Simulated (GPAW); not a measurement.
# F K-edge XANES of BaF2 (Frankdicksonite, Fm-3m), part 2 of 2

What does one-electron theory with a core hole give for the F K edge of BaF2 (Frankdicksonite, Fm-3m)?

GPAW 26.7.0; X-ray absorption from dipole matrix elements to empty bands, plane-wave PAW LDA.

So far. Step 2 (The field without a hole): The mesh shows a gap of 6.43 eV, so the hole is first treated in a charged cell, without the excited electron. Step 3 (Spectrum without a core hole, F atom 2): Main maxima below 24 eV (height): 1.2 eV (1.37), 3.2 eV (1.29), 5.2 eV (2.92), 7.6 eV (1.21), 15.0 eV (1.01) and 18.9 eV (1.21). A K edge sees empty p states on the absorber.

**5. Spectrum with FCH, F atom 2**

The holes are 6.2 Å apart. In GPAW the data set carries the hole's charge, so charge=0 means a charged cell and charge=-1 a neutral one. The excited electron is left out and a uniform background balances the charge. After the field has converged, empty bands are computed with the density fixed and the dipole matrix elements are summed.

xas.py reads:

```python
import numpy as np
from ase import Atoms
from ase.parallel import parprint, paropen
from gpaw import GPAW, PW, FermiDirac, Mixer, MixerDif, setup_paths
from gpaw.test import gen
setup_paths.insert(0, '.')
gen('F', name='fch1s', xcname='LDA', corehole=(1, 0, 1), write_xml=True)
from gpaw.mpi import world
world.barrier()

atoms = Atoms('Ba4F8',
    cell=[[0, -6.2001, 0],
     [-6.2001, 0, 0],
     [0, 0, -6.2001]],
    scaled_positions=[[0, 0, 0],
     [0.5, 0, 0.5],
     [0, 0.5, 0.5],
     [0.5, 0.5, 0],
     [0.25, 0.25, 0.25],
     [0.75, 0.25, 0.75],
     [0.25, 0.75, 0.75],
     [0.75, 0.75, 0.25],
     [0.75, 0.75, 0.75],
     [0.25, 0.75, 0.25],
     [0.75, 0.25, 0.25],
     [0.25, 0.25, 0.75]],
    pbc=True)
atoms.calc = calc = GPAW(legacy_gpaw=True, mode=PW(500, force_complex_dtype=True), xc='LDA', setups={4: 'fch1s'},
    kpts={'size': (3, 3, 3), 'gamma': True}, occupations=FermiDirac(0.02),
    charge=0, mixer=Mixer(0.1, 5, 50), maxiter=150,
    convergence={'density': 0.0001, 'eigenstates': 1e-6}, txt='scf.txt')
energy = atoms.get_potential_energy() + calc.get_reference_energy()
ef = calc.get_fermi_level()
out = dict(energy=energy, fermi=ef, forces=atoms.get_forces().tolist())
parprint(f'all-electron energy {energy:.4f} eV, Fermi level {ef:.4f} eV')
ev = np.array([[calc.get_eigenvalues(k, s) for k in range(len(calc.get_ibz_k_points()))] for s in range(calc.get_number_of_spins())])
out['homo'], out['lumo'], out['counts'] = ev[ev < ef].max(), ev[ev > ef].min(), sorted(set((ev < ef).sum((0, 2)).tolist()))
out['filled'] = (ev[:, 0] < ef).sum(1).tolist()

from ase.units import Ha
from gpaw.xas import dipole_matrix_elements
nb = int(calc.get_number_of_electrons() / 2) + 144
top, nb = nb, nb + 8 + nb // 12
nscf = calc.fixed_density(kpts={'size': (4, 4, 4), 'gamma': True}, nbands=nb,
    convergence={'bands': top, 'eigenstates': 5e-3}, maxiter=60, txt='nscf.txt')
cell = atoms.cell.array
ops = [cell.T @ U.T @ np.linalg.inv(cell.T) for U in nscf.wfs.kd.symmetry.op_scc]
filled = [48]  # bands filled in the ground state, by spin
E = np.arange(-6, 34, 0.1)
fwhm = np.interp(E, [4, 25], [0.9, 3.5])
Y, X, zero, highest = 0, 0, 1e9, 1e9
for spin in range(nscf.get_number_of_spins()):
    wfs = nscf.wfs
    mine = wfs.bd.get_slice()  # this rank's bands
    A = dipole_matrix_elements(wfs.setups[4])
    eps = np.zeros((wfs.kd.nibzkpts, nb))
    d = np.zeros((3, A.shape[1], wfs.kd.nibzkpts, nb), complex)
    for kpt in wfs.kpt_u:
        if kpt.s == spin and 4 in kpt.P_ani:
            eps[kpt.k, mine] = kpt.eps_n * Ha
            d[:, :, kpt.k, mine] = (kpt.weight * wfs.nspins / 2) ** 0.5 * np.inner(A, kpt.P_ani[4])
    world.sum(eps)
    world.sum(d)
    T = np.einsum('amkn,bmkn->abkn', d, d.conj()).real
    T = sum(np.einsum('ai,ijkn,bj->abkn', R, T, R) for R in ops) / len(ops)
    empty = np.ones_like(eps, bool) & (np.arange(nb) >= filled[spin])
    zero, highest = min(zero, eps[empty].min()), min(highest, eps[:, top - 1].min())
    lines = [(eps, T, empty)] if spin == 0 else lines + [(eps, T, empty)]
for eps, T, empty in lines:
    f = np.einsum('aakn->akn', T).reshape(3, -1)
    x = eps.ravel() - zero
    w = np.interp(x, E, fwhm) / 2.35482
    g = np.exp(-0.5 * ((E[:, None] - x) / w) ** 2) / (w * (2 * np.pi) ** 0.5)
    Y = Y + (f * empty.ravel()) @ g.T
    X = X + (f * ~empty.ravel()) @ g.T
out.update(E=E.round(2).tolist(), xas=Y.tolist(), xes=X.tolist(), zero=zero, valid=highest - zero, nk=len(eps), nb=nb)
for i in range(0, len(E), 10):
    parprint(f'{E[i]:7.2f}', *(f'{v:10.3e}' for v in Y[:, i]))
import json
with paropen('out.json', 'w') as f:
    json.dump(out, f)
```

On the command line:

```console
$ OMP_NUM_THREADS=1 mpirun -n 4 gpaw python xas.py
```

Numbers of over 12 decimals in the logs are rounded to 6 here.

The log of the run:

```text
Input parameters:
  convergence: {density: 0.0001,
                eigenstates: 1e-06}
  kpts: {gamma: True,
         size: (3, 3, 3)}
  maxiter: 150
  mixer: {backend: pulay,
          beta: 0.1,
          method: separate,
          nmaxold: 5,
          weight: 50}
  mode: {ecut: 500.0,
         force_complex_dtype: True,
         name: pw}
  occupations: {fixmagmom: False,
                name: fermi-dirac,
                width: 0.02}
  setups: {4: fch1s}

Initialize ...

[... PAW data sets ...]

Reference energy: -905319.443654  # eV

Spin-paired calculation

[... convergence settings ...]
Symmetries present (total): 6
  [... symmetry matrices ...]

27 k-points: 3 x 3 x 3 Monkhorst-Pack grid
6 k-points in the irreducible part of the Brillouin zone
       k-points in crystal coordinates                weights
   0:     0.00000000    0.00000000    0.00000000          1/27
   1:     0.33333333    0.00000000   -0.33333333          6/27
   2:     0.33333333    0.00000000    0.00000000          6/27
   3:     0.33333333    0.33333333   -0.33333333          6/27
   4:     0.33333333    0.33333333    0.00000000          6/27
   5:     0.33333333    0.33333333    0.33333333          2/27

Wave functions: Plane wave expansion
  Cutoff energy: 500.000 eV
  Number of coefficients (min, max): 6031, 6078
  Pulay-stress correction: 0.000000 eV/Ang^3 (de/decut=0.000000)
  Using FFTW library
  Wavefunction extrapolation:
    Improved wavefunction reuse through dual PAW basis

Occupation numbers: Fermi-Dirac:
  width: 0.0200  # eV

Eigensolver
   Davidson(niter=2)

Densities:
  Coarse grid: 32*32*32 grid
  Fine grid: 64*64*64 grid
  Total Charge: 1.000000

Density mixing:
  Method: separate
  Backend: pulay
  Linear mixing parameter: 0.1
  old densities: 5
  Width of damping distribution: 1.1
  Damping of long wavelength oscillations: 50

[... Hamiltonian set-up ...]
Number of atoms: 12
Number of atomic orbitals: 52
Number of bands in calculation: 52
Number of valence electrons: 96
Bands to converge: occupied

... initialized

Initializing position-dependent things.

Density initialized from atomic densities
Creating initial wave functions:
  52 bands from LCAO basis set

                     Ba
            Ba

         F      F
       F     BaF
                   Ba

         F      F
       F       F

Atomic positions and initial magnetic moments

Positions:
   0 Ba     0.000000    0.000000    0.000000    ( 0.0000,  0.0000,  0.0000)
   1 Ba     0.000000   -3.100050   -3.100050    ( 0.0000,  0.0000,  0.0000)
   2 Ba    -3.100050    0.000000   -3.100050    ( 0.0000,  0.0000,  0.0000)
   3 Ba    -3.100050   -3.100050    0.000000    ( 0.0000,  0.0000,  0.0000)
   4 F     -1.550025   -1.550025   -1.550025    ( 0.0000,  0.0000,  0.0000)
   5 F     -1.550025   -4.650075   -4.650075    ( 0.0000,  0.0000,  0.0000)
   6 F     -4.650075   -1.550025   -4.650075    ( 0.0000,  0.0000,  0.0000)
   7 F     -4.650075   -4.650075   -1.550025    ( 0.0000,  0.0000,  0.0000)
   8 F     -4.650075   -4.650075   -4.650075    ( 0.0000,  0.0000,  0.0000)
   9 F     -4.650075   -1.550025   -1.550025    ( 0.0000,  0.0000,  0.0000)
  10 F     -1.550025   -4.650075   -1.550025    ( 0.0000,  0.0000,  0.0000)
  11 F     -1.550025   -1.550025   -4.650075    ( 0.0000,  0.0000,  0.0000)

Unit cell:
           periodic     x           y           z      points  spacing
  1. axis:    yes    0.000000   -6.200100    0.000000    32     0.1938
  2. axis:    yes   -6.200100    0.000000    0.000000    32     0.1938
  3. axis:    yes    0.000000    0.000000   -6.200100    32     0.1938

  Lengths:   6.200100   6.200100   6.200100
  Angles:   90.000000  90.000000  90.000000

Effective grid spacing dv^(1/3) = 0.1938

iter:   1  -102.326217
iter:   2   -98.873481   -0.89  -1.07
iter:   3   -94.638129   -0.36  -1.16
iter:   4   -94.379181   -1.49  -1.40
iter:   5   -94.376546   -1.37  -1.59
iter:   6   -94.361101c  -1.56  -2.01
iter:   7   -94.233420   -2.24  -2.05
iter:   8   -94.237084   -3.06  -2.79
iter:   9   -94.236456c  -2.63  -2.68
iter:  10   -94.230929c  -3.84  -2.74
iter:  11   -94.231762c  -3.46  -3.22
iter:  12   -94.230813c  -4.22  -3.11
iter:  13   -94.230833c  -4.88  -3.50
iter:  14   -94.230794c  -6.24c -3.60
iter:  15   -94.230782c  -5.61  -3.88
iter:  16   -94.230773c  -6.18c -4.09c

Converged after 16 iterations.

Dipole moment: (0.731889, 0.731889, 0.731889) |e|*Ang

Energy contributions relative to reference atoms: (reference = -905319.443654)

Kinetic:        +50.011310
Potential:      -69.627648
External:        +0.000000
XC:             -76.278126
Entropy (-ST):   -0.000000
Local:           +1.663690
SIC:             +0.000000
--------------------------
Free energy:    -94.230773
Extrapolated:   -94.230773

Showing only first 2 kpts
 Kpt  Band  Eigenvalues  Occupancy
  0    46      1.73133    2.00000
  0    47      1.73133    2.00000
  0    48      7.71569    0.00000
  0    49      8.42788    0.00000

  1    46      1.70909    2.00000
  1    47      1.83354    2.00000
  1    48      8.85673    0.00000
[...]
Fermi level: 3.63708

Gap: 5.882 eV
Transition (v -> c):
  (s=0, k=1, n=47, [0.33, 0.00, -0.33]) -> (s=0, k=0, n=48, [0.00, 0.00, 0.00])
Direct/indirect transitions are different
Direct gap: 5.984 eV
Transition at: (s=0, k=0, n=47, [0.00, 0.00, 0.00])

Forces in eV/Ang:
  0 Ba    1.04594    1.04594    1.04594
  1 Ba    1.04594   -1.04594   -1.04594
  2 Ba   -1.04594    1.04594   -1.04594
  3 Ba   -1.04594   -1.04594    1.04594
  4 F    -0.00000   -0.00000   -0.00000
  5 F     0.00000    0.00000    0.00000
  6 F     0.00000    0.00000    0.00000
  7 F     0.00000    0.00000    0.00000
  8 F     0.00000    0.00000    0.00000
  9 F    -0.00000   -0.00000   -0.00000
 10 F    -0.00000   -0.00000   -0.00000
 11 F    -0.00000   -0.00000   -0.00000
Scalar-relativistic atomic LDA calculation for F (Fluorine, Z=9)
Core hole in 1s state (1s occupation: 1.0)
300 radial gridpoints.
|------------------------------------------------|
|------------------------------------------------|
[... the atom generator's iteration count ...]

Energy contributions:
-------------------------
Kinetic:      +73.074518
XC:            -7.529720
Potential:   -138.883139
-------------------------
Total:        -73.338341

state      eigenvalue         ekin         rmax
-----------------------------------------------
1s^1.0 :   -27.508849    38.870947        0.112
2s^2.0 :    -1.877741     5.094802        0.712
2p^5.0 :    -1.212468     4.802793        0.605
-----------------------------------------------
(units: Bohr and Hartree)

Generating PAW setup
Kinetic energy of the core from tauc = 38.910803
Cutoffs:
rc(s)=1.200
rc(p)=1.200
rc(d)=1.200
rc(vbar)=1.080
rc(comp)=1.200
rc(nct)=1.200

Kinetic energy of the core states: 38.870947
Charge: 1.0
Core electrons: 1.0
Valence electrons: 7.0
Pseudo-core charge: 0.000102
Shape function alpha=6.944
Pseudo-electron charge 5.398325
state    eigenvalue         norm
--------------------------------
2s(2) :    -1.877741     1.039630
*s    :    -0.877741
2p(5) :    -1.212468     0.663793
*p    :    -0.212468
*d    :     0.000000
--------------------------------

Diagonalizing with gridspacing h=0.050

state   all-electron     PAW
-------------------------------
2s:      -1.877741    -1.879888
2p:      -1.212468    -1.215269
*d:                   -0.058611
*f:                   -0.013370
-------------------------------
all-electron energy -905413.6744 eV, Fermi level 3.6371 eV
[...]
31.00  3.744e-05  3.744e-05  3.744e-05
  32.00  3.074e-05  3.074e-05  3.074e-05
  33.00  2.536e-05  2.536e-05  2.536e-05
```

Run time: 92 s. Hardware: 4 MPI ranks of Arm Neoverse V1, shared host; peak memory 0.4 GiB.

The F K spectrum, F atom 2, full core hole (charged cell) (energy from the lowest empty level; intensity scaled to a mean of 1 over the first 20 eV):

| E (eV) | intensity |
| --- | --- |
| -2.0 | 0.00 |
| -0.5 | 0.00 |
| 1.0 | 1.61 |
| 2.5 | 0.79 |
| 4.0 | 1.60 |
| 5.5 | 0.87 |
| 7.0 | 0.73 |
| 8.5 | 0.71 |
| 10.0 | 0.76 |
| 11.5 | 0.68 |
| 13.0 | 0.69 |
| 14.5 | 1.01 |
| 16.0 | 1.01 |
| 17.5 | 1.17 |
| 19.0 | 1.13 |
| 20.5 | 0.69 |
| 22.0 | 0.63 |
| 23.5 | 0.93 |
| 25.0 | 1.14 |
| 26.5 | 1.01 |
| 28.0 | 1.01 |
| 29.5 | 1.21 |
| 31.0 | 1.11 |

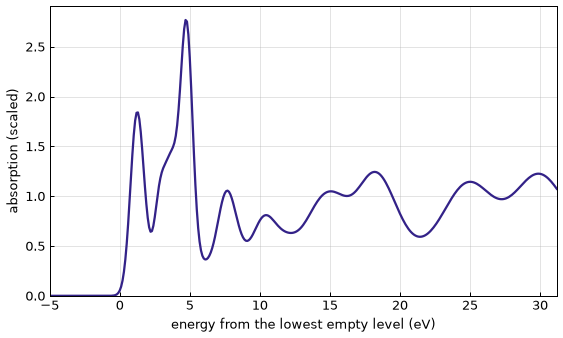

The F K edge, F atom 2, full core hole (charged cell): main maxima at 1.3, 4.7 and 18.2 eV.

Main maxima below 24 eV (height): 1.3 eV (1.84), 4.7 eV (2.77), 7.7 eV (1.06), 10.5 eV (0.81) and 18.2 eV (1.24). 

The hole costs E(hole) − E(ground) = 682.33 eV, and the lowest empty level of the hole cell on the spectrum's mesh lies at 7.72 eV, which puts the zero at 690.04 eV. One term is added: -9.89 eV, since the hole is spin-paired here and a spin-polarised one costs that much less in the free atom (computed apart). The photon energy is then 680.15 eV. The functional and the charged cell's background leave an error in such absolute values: in the free atom LDA prices this hole 4.7 eV below PBE (computed apart), and PBE is itself good to a few eV.

**6. Excitation energy, F atom 2**

With the excited electron kept in the cell the system stays neutral, and the energy difference is an excitation energy by itself. In a small cell that electron takes up a good share of the lowest empty band, or all of one, which shifts the value from the true onset.

Changed against the first core-hole run: core hole to XCH, with the smearing that suits a partly filled band.

scf.py reads:

```python
import numpy as np
from ase import Atoms
from ase.parallel import parprint, paropen
from gpaw import GPAW, PW, FermiDirac, Mixer, MixerDif, setup_paths
from gpaw.test import gen
setup_paths.insert(0, '.')
gen('F', name='fch1s', xcname='LDA', corehole=(1, 0, 1), write_xml=True)
from gpaw.mpi import world
world.barrier()

atoms = Atoms('Ba4F8',
    cell=[[0, -6.2001, 0],
     [-6.2001, 0, 0],
     [0, 0, -6.2001]],
    scaled_positions=[[0, 0, 0],
     [0.5, 0, 0.5],
     [0, 0.5, 0.5],
     [0.5, 0.5, 0],
     [0.25, 0.25, 0.25],
     [0.75, 0.25, 0.75],
     [0.25, 0.75, 0.75],
     [0.75, 0.75, 0.25],
     [0.75, 0.75, 0.75],
     [0.25, 0.75, 0.25],
     [0.75, 0.25, 0.25],
     [0.25, 0.25, 0.75]],
    pbc=True)
atoms.calc = calc = GPAW(legacy_gpaw=True, mode=PW(500, force_complex_dtype=True), xc='LDA', setups={4: 'fch1s'},
    kpts={'size': (3, 3, 3), 'gamma': True}, occupations=FermiDirac(0.04),
    charge=-1, mixer=Mixer(0.1, 5, 50), maxiter=150,
    convergence={'density': 0.0001, 'eigenstates': 1e-6}, txt='scf.txt')
energy = atoms.get_potential_energy() + calc.get_reference_energy()
ef = calc.get_fermi_level()
out = dict(energy=energy, fermi=ef, forces=atoms.get_forces().tolist())
parprint(f'all-electron energy {energy:.4f} eV, Fermi level {ef:.4f} eV')
ev = np.array([[calc.get_eigenvalues(k, s) for k in range(len(calc.get_ibz_k_points()))] for s in range(calc.get_number_of_spins())])
out['homo'], out['lumo'], out['counts'] = ev[ev < ef].max(), ev[ev > ef].min(), sorted(set((ev < ef).sum((0, 2)).tolist()))
out['filled'] = (ev[:, 0] < ef).sum(1).tolist()
import json
with paropen('out.json', 'w') as f:
    json.dump(out, f)
```

On the command line:

```console
$ OMP_NUM_THREADS=1 mpirun -n 4 gpaw python scf.py
```

The log of the run:

```text
Input parameters:
  charge: -1
  convergence: {density: 0.0001,
                eigenstates: 1e-06}
  kpts: {gamma: True,
         size: (3, 3, 3)}
  maxiter: 150
  mixer: {backend: pulay,
          beta: 0.1,
          method: separate,
          nmaxold: 5,
          weight: 50}
  mode: {ecut: 500.0,
         force_complex_dtype: True,
         name: pw}
  occupations: {fixmagmom: False,
[...]
2s(2) :    -1.877741     1.039630
*s    :    -0.877741
2p(5) :    -1.212468     0.663793
*p    :    -0.212468
*d    :     0.000000
--------------------------------

Diagonalizing with gridspacing h=0.050

state   all-electron     PAW
-------------------------------
2s:      -1.877741    -1.879888
2p:      -1.212468    -1.215269
*d:                   -0.058611
*f:                   -0.013370
-------------------------------
all-electron energy -905405.3915 eV, Fermi level 8.3463 eV
[key lines of the parts left out:]
Converged after 16 iterations.
Dipole moment: (0.615769, 0.615769, 0.615769) |e|*Ang
Free energy:    -85.960568
Fermi level: 8.34632
```

Wall time 14 s (4 MPI ranks); peak memory 0.22 GiB.

The total-energy difference is 690.61 eV. With the free-atom term of -9.89 eV for this edge, the photon energy is 680.72 eV.

**7. What the core hole does**

Both curves are counted from their own zero, so only the shift of weight within the empty states shows.

| E (eV) | no hole | FCH |
| --- | --- | --- |
| -2.0 | 0.00 | 0.00 |
| -1.0 | 0.00 | 0.00 |
| 0.0 | 0.06 | 0.05 |
| 1.0 | 1.29 | 1.61 |
| 2.0 | 0.49 | 0.78 |
| 3.0 | 1.25 | 1.24 |
| 4.0 | 1.12 | 1.60 |
| 5.0 | 2.70 | 2.39 |
| 6.0 | 1.11 | 0.37 |
| 7.0 | 0.99 | 0.73 |
| 8.0 | 1.09 | 0.98 |
| 9.0 | 0.81 | 0.55 |
| 10.0 | 0.79 | 0.76 |
| 11.0 | 0.76 | 0.75 |
| 12.0 | 0.71 | 0.64 |
| 13.0 | 0.64 | 0.69 |
| 14.0 | 0.80 | 0.92 |
| 15.0 | 1.01 | 1.05 |
| 16.0 | 0.85 | 1.01 |
| 17.0 | 0.77 | 1.07 |
| 18.0 | 1.04 | 1.24 |
| 19.0 | 1.21 | 1.13 |
| 20.0 | 0.97 | 0.83 |
| 21.0 | 0.60 | 0.61 |
| 22.0 | 0.46 | 0.63 |
| 23.0 | 0.59 | 0.81 |
| 24.0 | 0.80 | 1.04 |
| 25.0 | 0.95 | 1.14 |
| 26.0 | 0.95 | 1.07 |
| 27.0 | 0.86 | 0.98 |
| 28.0 | 0.83 | 1.01 |
| 29.0 | 0.94 | 1.16 |
| 30.0 | 1.12 | 1.22 |
| 31.0 | 1.18 | 1.11 |

With each curve scaled to its own mean, the area from −2 to 6 eV with the hole is 7.8 against 7.5, and the centre of weight from −1 to 20 eV moves by +0.1 eV (first and strongest maxima below 20 eV: 1.2 eV (1.37), 3.2 eV (1.29) and 5.2 eV (2.92) without the hole, 1.3 eV (1.84), 4.7 eV (2.77) and 18.2 eV (1.24) with it); the shape changes all the same, by 35 % r.m.s.

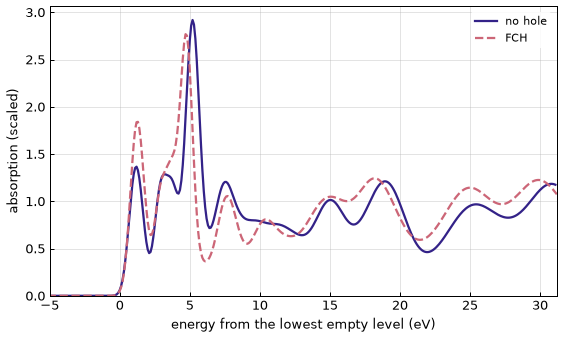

The F K edge with and without the core hole, each from its own zero; the highest intensity below 16 eV lies at 4.7 eV with the hole.

**8. Summary of results**

| Quantity | Value |
| --- | --- |
| absorber and edge | F K, atom 2 of the ground-state input (counted from 1) |
| surroundings | 4 Ba at 2.68 Å (tetrahedral, site symmetry -43m) |
| highest intensity below 16 eV | 4.7 eV above the zero, height 2.77 |
| photon energy of the zero, with the added terms | 680.2 eV (raw 690.0 eV; LDA puts this hole about 5 eV below PBE, itself good to a few eV) |

What this shows: The F K edge of atom 2, with 4 Ba at 2.68 Å (tetrahedral, site symmetry -43m), has its highest intensity of the first 16 eV at 4.7 eV above the zero, near 685 eV in photon energy (LDA puts this hole about 5 eV below PBE, itself good to a few eV), 2.8 times the mean level of the first 20 eV (Gaussian full width 0.9 eV up to 4 eV, rising linearly to 3.5 eV at 25 eV). With each curve scaled to its own mean, the area from −2 to 6 eV with the hole is 7.8 against 7.5, and the centre of weight from −1 to 20 eV moves by +0.1 eV (first and strongest maxima below 20 eV: 1.2 eV (1.37), 3.2 eV (1.29) and 5.2 eV (2.92) without the hole, 1.3 eV (1.84), 4.7 eV (2.77) and 18.2 eV (1.24) with it); the shape changes all the same, by 35 % r.m.s. The neutral-cell energy lies +0.6 eV from the charged-cell zero, a gap made of the charged-cell error and of where the added electron settles. The same cell was also set up in Quantum ESPRESSO; that part failed, was judged unsound or used a data set known to give false states; its runs are listed without their results. The holes are only 6.2 Å apart, so the shape is probably not converged with cell size; no larger cell was run here. The mesh is coarse (0.25 Å⁻¹ between points), so small maxima may be mesh ripples. Lifetime broadening is put in by hand, and intensities beyond about 20 eV depend on it and on the partial waves. The structure is a published determination, not relaxed.

[Banner, clock and machine lines of the logs are left out without a mark of their own.]

[Logs are printed without paths, hosts, clocks, repeated set-up lines and the standing remarks that a program may print on its own settings, such as how far it seeks lower states.]

[Hosts, paths, dates, database ids (printed as entryN), source tags and the programs' standing remarks are cut or masked in the printed files.]

[Lists of maxima count a maximum above −3 eV only where it reaches 4 % of the highest in the window and stands out from its surroundings by 2 % of it (1.5 % where it reaches 55 %); shoulders and weaker maxima are passed over, and of the rest the first, up to two pre-edge ones and the few strongest are named.]

[This study's Quantum ESPRESSO runs used version 7.5.]
